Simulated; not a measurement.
**TaO3: single-point calculation**

System: TaO3 (Pm, 4 atoms in the cell).
Method: DFT PBEsol, scalar-relativistic, plane waves, PAW, spin-polarised.

The structure derives from a Materials Project entry. It belongs to a series of runs on one base structure; here: atom 2 (O) moved +0.240 A towards its neighbour atom 3 (O) at 2.774 A. Figures and captions count atoms from 1; the log counts them from 0 in places.

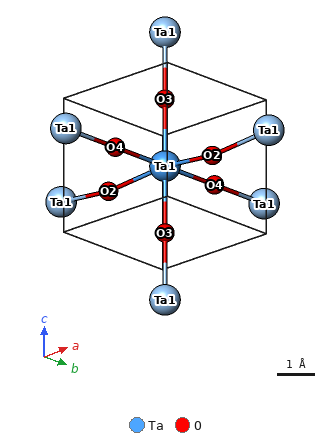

**Figure 1.** The input geometry (ball-and-stick view of the cell of the calculation, seen at an oblique angle; neighbours outside the cell are drawn fainter; atoms are numbered from 1 in the order of the input). Near neighbours in the crystal (not all of them lie inside the picture): Ta has 6 O at 1.80 to 2.14 Å; O has 2 Ta at 1.80 to 2.14 Å.

**Results in brief**

| quantity | value |
| --- | --- |
| outcome | converged |
| space group (tolerance 0.01 Å) | Pm (6) |
| electrons treated | 31 |
| free energy | −11490.1253 eV |
| Fermi energy | 4.205 eV |
| gap on the k-point mesh | none (metallic) |
| net moment of the cell | 0.90 μB |
| integrated absolute moment | 1.08 μB |
| pressure | 4.07 GPa |
| largest force (length of the vector) | 3.174 eV/Å |
| hardware | 1 thread of Oxide Virtual Turin-like (Zen 5), 32 GiB of memory available, shared host |
| wall time | 3.7 min |
| peak memory | 1.3 GiB |

**Notes**

Spin–orbit coupling is left out, which matters for Ta.

**Input file**
```yaml
crystal:
  lattice:
    - [3.9232452427, 0.0, 0.0]
    - [0.0, 3.9232452427, 0.0]
    - [0.0, 0.0, 3.9232452427]
  atoms:
    - { symbol: Ta, position: [0.5, 0.5, 0.5] }
    - { symbol: O, position: [-0.0432564413, 0.5, 0.4567435587], spin: 0.2 }
    - { symbol: O, position: [0.5, 0.5, 0.0], spin: 0.2 }
    - { symbol: O, position: [0.5, 0.0, 0.5], spin: 0.2 }
basis:
  ecutwfc: 420
kpoints:
  mp_grid: { grid: [12, 12, 12] }
hamiltonian:
  xc: pbesol
scf:
  occupations: { method: gaussian, width: 0.15 }
output:
  forces: true
  stress: true
  eigenvalues: true
  populations: true
  write_density: true
  write_potential: true
  elf: true
  volumetric_format: npy
magnetization:
  spin_polarized: true
```

Command:
```bash
dft run input.yaml --threads 1 --pin off --max-ram 2560MiB --backend cpu --events-out ev --progress --plain --runs-dir out
```

**Output**
```
Engine: dft, x86_64-unknown-linux-gnu
Pseudopotentials: kind: paw
Pseudopotential: Ta, paw, valence charge 13, recommended cutoff 420 eV (normal), Ta.paw
Pseudopotential: O, paw, valence charge 6, recommended cutoff 420 eV (normal), O.paw
Functional definition: PBEsol
  exchange = pbesol_x
  correlation = pbesol_c
Crystal: 4 atoms, lattice volume = 60.386 Å³
Basis set: ecut = 420 eV, 1189 PW (Γ), exchange–correlation on 54×54×54 points (8 copies of the dense FFT grid, shifted against one another)
Bands: 20, of which v1, the nominal top of the filled ones, is band 16 counted from 1 (15 counted from 0)
Symmetry: 2 space group operations
Space group: Pm (ITA 6), of the structure as read, at distance tolerance 3.9e-5 Å
Magnetic group: BNS 6.18 (UNI 25), of the structure as read, at distance tolerance 3.9e-5 Å
k-points: 518 of 1728 (time reversal used)
Non-local potential: Ta, projectors of the file, l = 0: 3, l = 1: 2, l = 2: 2, l = 3: 1
Non-local potential: O, projectors of the file, l = 0: 2, l = 1: 2, l = 2: 1
PAW form: soft (Blöchl's): semilocal exchange-correlation on the pseudo side does not see the compensation charge
PAW frozen core: Ta, regenerated for the run's functional, and the local potential with it (the file was generated under x = pbe(κ = 0.804, μ = 0.2195149727645171), c = pbe(β = 0.06672455060314922))
PAW frozen core: O, regenerated for the run's functional, and the local potential with it (the file was generated under x = pbe(κ = 0.804, μ = 0.2195149727645171), c = pbe(β = 0.06672455060314922))
PAW one-centre angular grid: Ta, 590 points (default); XC on 64 Gauss nodes
PAW one-centre angular grid: O, 110 points (default); XC on 64 Gauss nodes
Initial density: superposition of atomic densities (chi_scale 0.1, normalization cell, long waves kept (reshape's long-wave potential 0.00 eV rms))
Starting moments: Σ|m| = 0.6 μB on 3 of 4 sites
Initial wavefunctions: pseudopotential atomic-orbital guess
Functional: x = pbesol(κ = 0.804, μ = 0.12345679012345678), c = pbesol(β = 0.046)
SCF iter   1: F=—  HF=-11485.772618 eV  |F-HF|=—  |Δ(HF+E_count)|=         —  Δρ=3.66e-2 (↑3.66e-2 ↓3.59e-2)  dr2=3.21e0  dr2_m=3.49e-2  M=0.178 μB ∫|m|=0.248 μB  β_m=0.30  ethr=3.10e-3  ⟨swp⟩=5.1  Hψ=99016  notcnv=0
Mixer restart at iter 1: flushing history
preconditioner: auto → Kerker (q_TF=auto, 2.441 Å⁻¹)  [metal: Δε(μ)=0.001 eV  Ē_g=11.077 eV  σ=0.150 eV  W_gap=0.01  n_scr=18 (ndim 8)  ℏωp=22.9 eV  f_vac=0.124  D(μ)=2.44/eV (n_scr^D=18)]
spin=Collinear: Kerker preconditioning applied to the charge; magnetization (m = ρ↑ − ρ↓) channel mixes plain (no charge-response kernel on spin).
SCF iter   2: F=—  HF=-11486.642165 eV  |F-HF|=—  |Δ(HF+E_count)|=   8.70e-1  Δρ=2.46e-2 (↑2.11e-2 ↓2.46e-2)  dr2=1.22e0  dr2_m=1.57e-2  M=0.196 μB ∫|m|=0.258 μB  β_m=0.49  ethr=3.10e-3  ⟨swp⟩=2.0  Hψ=32969  notcnv=0
SCF iter   3: F=—  HF=-11489.545464 eV  |F-HF|=—  |Δ(HF+E_count)|=    2.90e0  Δρ=1.10e-2 (↑9.93e-3 ↓1.10e-2)  dr2=2.96e-1  dr2_m=8.29e-4  M=0.244 μB ∫|m|=0.295 μB  β_m=0.73  ethr=3.10e-3  ⟨swp⟩=3.0  Hψ=42515  notcnv=0
SCF iter   4: F=—  HF=-11490.098205 eV  |F-HF|=—  |Δ(HF+E_count)|=   5.53e-1  Δρ=4.68e-3 (↑4.68e-3 ↓3.33e-3)  dr2=4.36e-2  dr2_m=1.90e-3  M=0.326 μB ∫|m|=0.378 μB  β_m=0.86  ethr=9.55e-4  ⟨swp⟩=2.5  Hψ=41610  notcnv=0
SCF iter   5: F=—  HF=-11490.110122 eV  |F-HF|=—  |Δ(HF+E_count)|=   1.19e-2  Δρ=3.77e-3 (↑2.59e-3 ↓3.77e-3)  dr2=7.44e-3  dr2_m=4.91e-3  M=0.462 μB ∫|m|=0.533 μB  β_m=0.93  ethr=1.41e-4  ⟨swp⟩=2.3  Hψ=35215  notcnv=0
SCF iter   6: F=—  HF=-11490.122121 eV  |F-HF|=—  |Δ(HF+E_count)|=   1.20e-2  Δρ=3.84e-3 (↑3.80e-3 ↓3.84e-3)  dr2=9.04e-4  dr2_m=7.97e-3  M=0.666 μB ∫|m|=0.771 μB  β_m=0.94  ethr=2.40e-5  ⟨swp⟩=2.1  Hψ=34299  notcnv=0
SCF iter   7: F=-11490.124729 eV  HF=-11490.125096 eV  |F-HF|=3.67e-4  |Δ(HF+E_count)|=   2.98e-3  Δρ=1.50e-3 (↑1.31e-3 ↓1.50e-3)  dr2=9.21e-4  dr2_m=9.08e-4  M=0.863 μB ∫|m|=1.018 μB  β_m=0.98  ethr=2.91e-6  ⟨swp⟩=3.1  Hψ=46712  notcnv=0
SCF iter   8: F=-11490.125014 eV  HF=-11490.125234 eV  |F-HF|=2.20e-4  |Δ(HF+E_count)|=   1.38e-4  Δρ=1.28e-3 (↑1.28e-3 ↓9.19e-4)  dr2=3.88e-4  dr2_m=5.85e-4  M=0.879 μB ∫|m|=1.043 μB  β_m=0.99  ethr=2.91e-6  ⟨swp⟩=2.0  Hψ=33807  notcnv=0
SCF iter   9: F=-11490.125175 eV  HF=-11490.125302 eV  |F-HF|=1.27e-4  |Δ(HF+E_count)|=   6.83e-5  Δρ=1.07e-3 (↑1.07e-3 ↓1.03e-3)  dr2=1.12e-5  dr2_m=6.05e-4  M=0.880 μB ∫|m|=1.045 μB  β_m=1.00  ethr=1.25e-6  ⟨swp⟩=2.0  Hψ=32244  notcnv=0
SCF iter  10: F=-11490.125250 eV  HF=-11490.125234 eV  |F-HF|=1.60e-5  |Δ(HF+E_count)|=   6.85e-5  Δρ=2.99e-4 (↑2.99e-4 ↓2.12e-4)  dr2=1.27e-5  dr2_m=3.39e-5  M=0.907 μB ∫|m|=1.086 μB  β_m=1.00  ethr=3.60e-8  ⟨swp⟩=3.0  Hψ=47907  notcnv=0
SCF iter  11: F=-11490.125258 eV  HF=-11490.125257 eV  |F-HF|=2.05e-7  |Δ(HF+E_count)|=   2.37e-5  Δρ=1.28e-4 (↑1.28e-4 ↓5.84e-5)  dr2=4.34e-6  dr2_m=4.32e-6  M=0.901 μB ∫|m|=1.077 μB  β_m=0.93  ethr=3.60e-8  ⟨swp⟩=2.7  Hψ=38884  notcnv=0
SCF iter  12: F=-11490.125260 eV  HF=-11490.125261 eV  |F-HF|=1.21e-6  |Δ(HF+E_count)|=   3.38e-6  Δρ=1.20e-4 (↑1.20e-4 ↓1.02e-4)  dr2=3.82e-7  dr2_m=6.79e-6  M=0.901 μB ∫|m|=1.076 μB  β_m=0.96  ethr=1.40e-8  ⟨swp⟩=2.0  Hψ=29823  notcnv=0
SCF iter  13: F=-11490.125260 eV  HF=-11490.125260 eV  |F-HF|=7.76e-8  |Δ(HF+E_count)|=   3.42e-7  Δρ=7.24e-6 (↑4.70e-6 ↓7.24e-6)  dr2=3.42e-8  dr2_m=1.16e-8  M=0.903 μB ∫|m|=1.079 μB  β_m=0.98  ethr=1.23e-9  ⟨swp⟩=3.2  Hψ=45060  notcnv=0
SCF iter  14: F=-11490.125260 eV  HF=-11490.125260 eV  |F-HF|=1.03e-9  |Δ(HF+E_count)|=   7.74e-8  Δρ=5.26e-6 (↑5.13e-6 ↓5.26e-6)  dr2=1.72e-8  dr2_m=1.15e-8  M=0.903 μB ∫|m|=1.079 μB  β_m=0.98  ethr=1.10e-10  ⟨swp⟩=6.6  Hψ=130643  notcnv=0
SCF iter  15: F=-11490.125261 eV  HF=-11490.125261 eV  |F-HF|=4.22e-10  |Δ(HF+E_count)|=   2.08e-8  Δρ=1.05e-6 (↑1.05e-6 ↓9.17e-7)  dr2=4.20e-10  dr2_m=4.72e-10  M=0.903 μB ∫|m|=1.079 μB  β_m=0.99  ethr=5.54e-11  ⟨swp⟩=8.4  Hψ=122051  notcnv=0
SCF iter  16: F=-11490.125261 eV  HF=-11490.125261 eV  |F-HF|=2.55e-11  |Δ(HF+E_count)|=  5.75e-10  Δρ=2.49e-7 (↑1.78e-7 ↓2.49e-7)  dr2=5.65e-11  dr2_m=1.50e-11  M=0.903 μB ∫|m|=1.079 μB  ethr=1.36e-12  ⟨swp⟩=4.7  Hψ=106046  notcnv=0
SCF 1 converged in 16 iterations: F = -11490.125261 eV  dr2 = 5.65e-11
  greatest PAW one-centre occupation: 1.000 electrons in one spin orbital (limit 2), on the Ta atom at site 0 (counted from 0), in its partial waves of l = 0
```

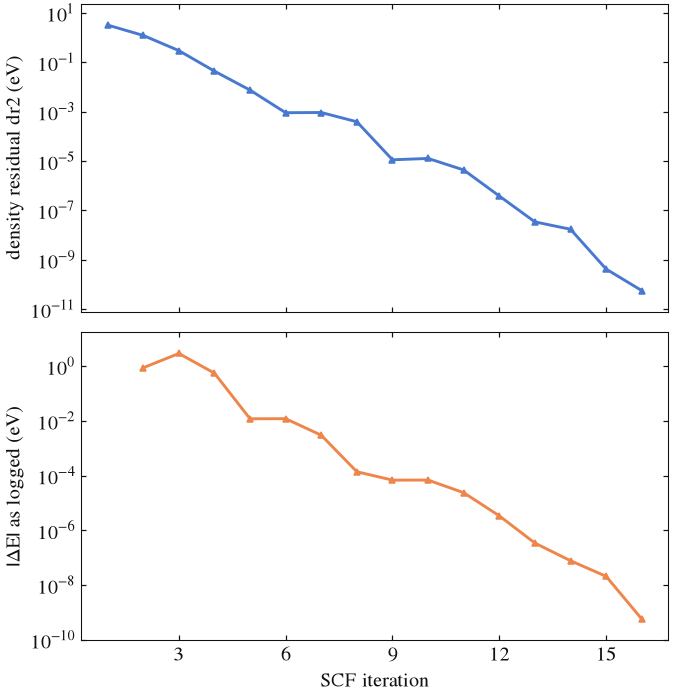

**Figure 2.** Convergence of the self-consistent field: density residual dr2 and size of the energy change against the SCF iteration. The residual falls almost steadily, with no more than small rises.

```
at 1 of the mixer's solves, the last at iteration 6, it left a direction of its history that read negative out of its fit and stepped the other way along it
SCF converged after 16 iterations
Magnetization: 0.9029 μB (15.9515 up, 15.0485 down)
Absolute magnetization: 1.0792 μB (∫|ρ↑−ρ↓|, with the PAW one-centre terms)
Spin contamination: 0.0057 ħ² per cell (⟨S²⟩ above its minimum at these occupations)
Per-site moments (μB) at R_I (Å): [(-0.02932375009850018, 0.7424732457652277), (0.2592335241218835, 0.7424732457652277), (0.30112406916354845, 0.8091693313068751), (0.3034120696596672, 0.8091693313068751)]
Free energy (F): -11490.125261 eV
Harris-Foulkes:  -11490.125261 eV  (|F-HF|=2.55e-11)
Internal energy: -11490.100493 eV  (E = F + TS)
E sigma→0 (E₀):  -11490.112877 eV
Entropy (-TS):   -0.024768 eV (-6.192 meV/atom)
Fermi energy:    4.204683 eV
--- Per-component energies (eV) ---
  E_band       = -341.286536
  E_kinetic    = 883.018456
  E_local      = -2571.147058  (includes V_loc(G=0)·N_el)
  E_nonlocal   = 163.607276
  E_hartree    = 942.160516
  E_xc         = -431.435405
  E_vxc        = -478.630351  (∫ρ·V_xc dr)
  E_paw        = -8729.805167  (= ΣΔE_a)
  E_vpaw       = -222.463212  (= ΣTr[D̂ρ^β])
  E_aug_tail   = 0.007361  (compensation charges beyond the density's cutoff)
  E_ewald      = -1746.825981
  E_core_change = 0.319510  (= ΣΔE_core)
  E_smearing   = -0.024768  (= −TS)
  E_closure    = -0.000000  (closes the sum)
  Σ components = -11490.125261   (vs F -11490.125261, Δ=0.00e0)
--- Forces (eV/Å), atoms counted from 1 ---
  atom   1  Ta    -1.88470806     0.00000000     0.22618364
  atom   2  O      3.15442620     0.00000000     0.35135508
  atom   3  O     -0.64009778     0.00000000    -0.68437633
  atom   4  O     -0.62961486     0.00000000     0.10683548
  max |Σ_I F_I| component: 5.50e-6 eV/Å
--- Stress (GPa, compression-positive) ---
        8.568732       0.000000      -0.390274
        0.000000       1.656445       0.000000
       -0.390274       0.000000       1.970424
  P = ⅓ Tr σ = 4.0652 GPa (40.652 kbar)
--- Band table (eV; the first three rows and the last of 1036) ---
  k-point 0 ↑: bands = ["-62.4648", "-29.2200", "-29.0575", "-29.0566", "-13.3536", "-12.6733", "-12.6392", "1.7016", "1.7832", "1.8714", "2.9996", "3.0511", "3.2537", "3.3199", "3.5339", "3.5513", "7.3390", "7.6208", "7.9012", "10.9869"]
  k-point 1 ↑: bands = ["-62.4648", "-29.2199", "-29.0644", "-29.0572", "-13.3194", "-12.6693", "-12.5986", "1.5891", "1.7803", "1.8373", "2.8723", "2.9927", "3.1988", "3.3211", "3.4179", "3.4765", "7.5066", "7.6565", "8.0524", "11.0944"]
  k-point 2 ↑: bands = ["-62.4647", "-29.2198", "-29.0853", "-29.0564", "-13.2423", "-12.6648", "-12.4577", "1.1919", "1.7133", "1.7698", "2.5665", "2.8053", "2.9798", "3.1838", "3.3936", "3.4472", "7.6083", "8.0762", "8.4622", "11.3849"]
  k-point 517 ↓: bands = ["-62.4995", "-29.3593", "-29.2071", "-29.2053", "-11.1383", "-10.9935", "-10.9924", "-1.0148", "-0.9747", "-0.7850", "0.2322", "0.2807", "0.3632", "4.8226", "4.8680", "4.9143", "11.5839", "11.6409", "11.7305", "13.8322"]
--- Löwdin populations: 4 sites ---
  site symbol       q [e]    m [muB]
     0     Ta     11.2868    -0.1203
     1      O      6.5033     0.3193
     2      O      6.5372     0.3535
     3      O      6.5395     0.3565
  spilling = 0.004296 (of n_electrons = 31.000000)
```

**File populations.tsv**
```
# site	symbol	l	j	q_up	q_dn
# orbitals = lowdin
# n_electrons = 31.000000
# spilling = 0.004296
0	Ta	0_5S	-	0.986703	0.986531
0	Ta	0_6S	-	0.224423	0.232217
0	Ta	1_5P	-	2.989754	2.989215
0	Ta	2_5D	-	1.382333	1.495596
1	O	0_2S	-	0.876524	0.872434
1	O	1_2P	-	2.534797	2.219582
2	O	0_2S	-	0.878642	0.874239
2	O	1_2P	-	2.566713	2.217579
3	O	0_2S	-	0.878479	0.874053
3	O	1_2P	-	2.569545	2.217455
```

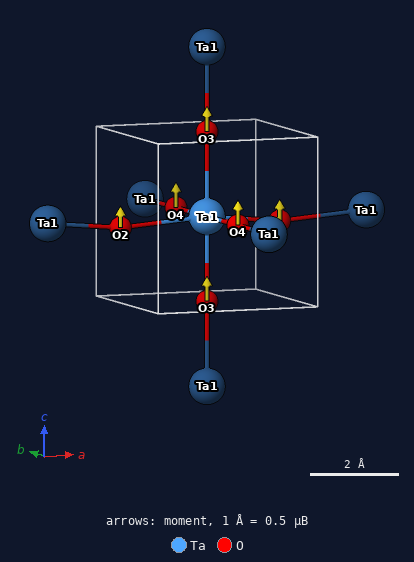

**Figure 3.** Magnetic moments of the sites as yellow arrows (ball-and-stick view of the cell of the calculation, seen slightly off an axis; neighbours outside the cell are drawn fainter; atoms are numbered from 1 in the order of the input); small moments hardly show. The run is collinear, so the axis drawn is arbitrary. Site moments: O3, O4 (0.30 μB); O2 (0.26 μB). They are counted near the atoms and needn't add up to the moment of the cell.

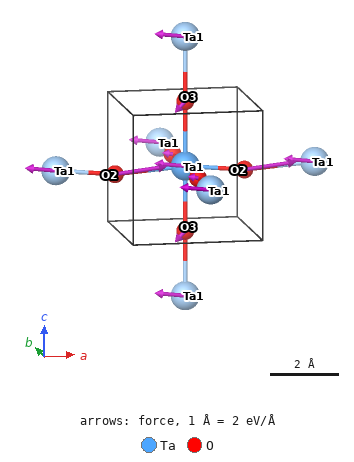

**Figure 4.** Forces on the atoms as pink arrows (ball-and-stick view of the cell of the calculation, seen slightly off an axis; neighbours outside the cell are drawn fainter; atoms are numbered from 1 in the order of the input). The largest act on O2 (3.17 eV/Å); Ta1 (1.90 eV/Å). The geometry is not a stationary point of this energy.

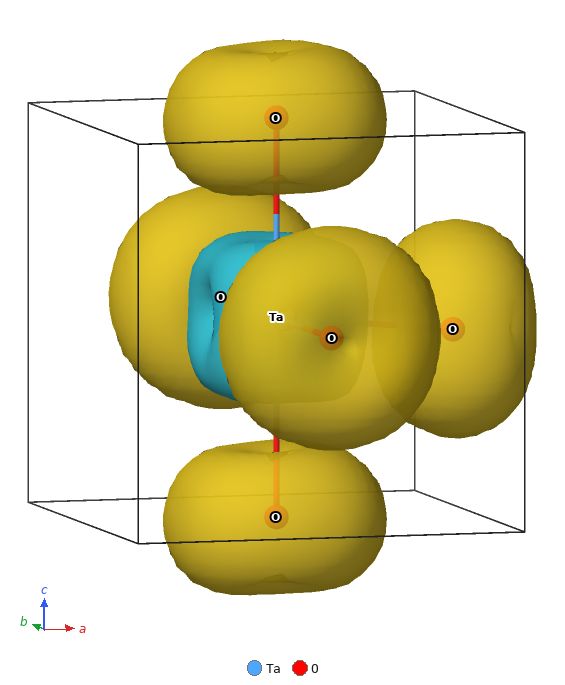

**Figure 5.** Isosurfaces of the magnetisation density (up minus down) at +0.01 (yellow) and −0.01 e/Å³ (cyan), seen slightly off an axis. Sticks mark near contacts. The outline is the cell set on symmetry axes. The cell of the calculation (4 atoms) carries 0.9 μB net. The fields are those of the smooth PAW valence density.

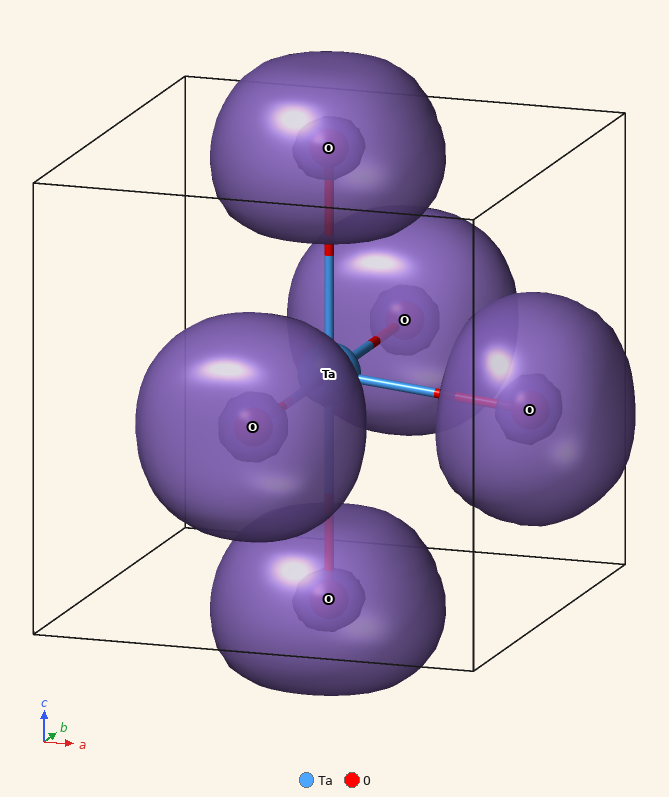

**Figure 6.** Isosurface of the ELF at 0.6 (purple), seen slightly off an axis. Core shells and regions of very low density are left out. Sticks mark near contacts. The outline is the cell set on symmetry axes. Values along the shortest contacts: Ta–O (1.80 Å): the ELF peaks at about 0.80 in the valence shell of O, 0.5 Å from its nucleus, and drops to about 0.30 between the two atoms; no shared pair; the contact is polar. Ta–O (1.96 Å): the ELF peaks at about 0.85 in the valence shell of O, 0.6 Å from its nucleus, and drops to about 0.20 between the two atoms; a polar contact without a shared pair, in a metal.
